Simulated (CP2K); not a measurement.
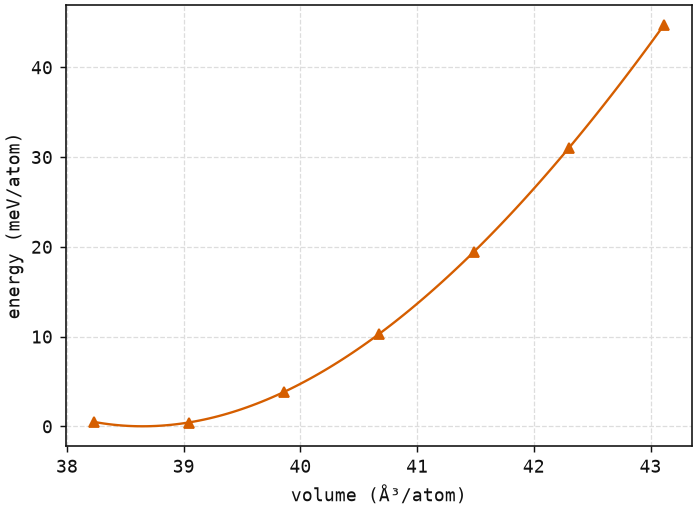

The picture above shows the energy against volume.

Calculation (CP2K 2026.2): DFT in Gaussian orbitals with a plane-wave density, no spin polarisation; energies at scaled volumes of the given cell, shape and fractions fixed, counted from the fit's minimum, third-order Birch-Murnaghan fit. Level: r2SCAN.

Q: For which of these solids was it computed?
A. GaN, F-43m (No. 216)
B. Pt, Fm-3m (No. 225)
C. Pb, Fd-3m (No. 227)

A: C, Pb: energy from 0.43 meV/atom to 44.68 meV/atom, V0 38.65 Å³/atom, B0 34.2 GPa. The others give: GaN, energy from 0.04 meV/atom to 29.87 meV/atom, V0 11.47 Å³/atom, B0 194 GPa; Pt, energy from 1 meV/atom to 115 meV/atom, V0 15.51 Å³/atom, B0 265 GPa.

For Pb, limits of the calculation: spin-orbit coupling left out, heavy elements.

For Pt, limits of the calculation: spin-orbit coupling left out, heavy elements.

Timing: 3 timed runs behind this (r2SCAN equation of state) took 2.5 to 45 min of wall time each, on one thread of AMD EPYC 7571 or Intel Xeon 6975P-C (Granite Rapids). The hosts were shared with other jobs.
